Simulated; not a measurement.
Single-point calculation of CH4NSi (charge −1)

System: CH4NSi, charge −1, SMILES [CH2-][SiH]=N.
Method: RKS PBE-D4/def2-TZVPPD.

The geometry is a minimum found at another level. The geometry comes from this level: PBE0-D4/def2-TZVPD.

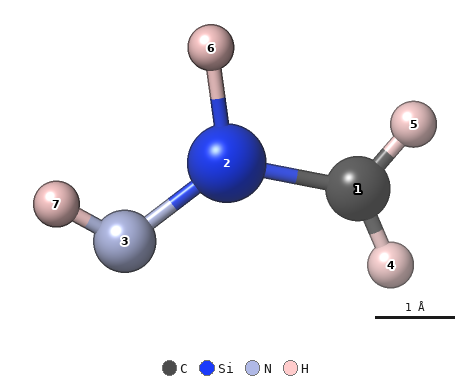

The structure as given in the input (ball-and-stick view, seen at a tilt; atoms are numbered from 1 in the order of the input).

### Key numbers

```csv
quantity,value
outcome,converged
total energy,−10463.6173 eV
mean-field energy,−10463.4664 eV
dispersion energy,−0.1509 eV
SCF solution under orbital rotations,stable
hardware,"2 threads of Intel Xeon, 11 GiB of memory available, shared host"
wall time,1.6 s (CPU time 2.9 s)
peak memory,0.21 GiB
```

### Input file
```yaml
crystal:
  periodic: [false, false, false]
  atoms:
    - {symbol: C, position_ang: [-1.086628, 0.368494, -0.706612]}
    - {symbol: Si, position_ang: [0.305856, 0.008834, 0.255531]}
    - {symbol: N, position_ang: [1.233652, -1.340631, 0.337430]}
    - {symbol: H, position_ang: [-1.545781, -0.306041, -1.423222]}
    - {symbol: H, position_ang: [-1.557944, 1.342441, -0.603032]}
    - {symbol: H, position_ang: [0.654047, 1.193406, 1.138220]}
    - {symbol: H, position_ang: [1.996808, -1.266503, 1.001696]}
basis:
  gaussian: {orbitals: "def2-TZVPPD.json"}
total_charge: -1
hamiltonian: {xc: pbe, dispersion: d4}
```

Run as:
```bash
dft run in.yaml --threads 2 --pin off --events-out ev --progress --plain --max-ram 4352MiB
```

### What the program printed
```
Functional definition: PBE
  name "PBE"
  cite "Perdew, Burke & Ernzerhof, Phys. Rev. Lett. 77, 3865 (1996) doi:10.1103/PhysRevLett.77.3865"
  parent pbe
  parameter kappa = 0.804
  parameter beta = 0.06672455060314922
  exchange = pbe_x(kappa = kappa, mu = beta*pi^2/3)
  correlation = pbe_c(beta = beta)
894 factors; their error is unknown
mean field evaluation 1: about -10452.5137 eV, gradient 6.9e1 eV
mean field evaluation 2: about -10374.3223 eV, gradient 1.5e2 eV
mean field evaluation 4: about -10461.3822 eV, gradient 2.8e1 eV
mean field evaluation 8: about -10463.4840 eV, gradient 2.1e-1 eV
mean field evaluation 16: about -10463.4664 eV, gradient 4.7e-4 eV
mean field -10463.46640110 eV, -384.5252978482 hartree, gradient 3.1e-5 eV, S^2 0.000000; 0 other end points of the search recorded, 0 dependent functions left out
reference -10463.46644650 eV, -384.5252995166 hartree; 16, 16 occupied and 174, 174 virtual orbitals, 894 factors
Total energy: -10463.61731152 eV, -384.5308437037 hartree
```
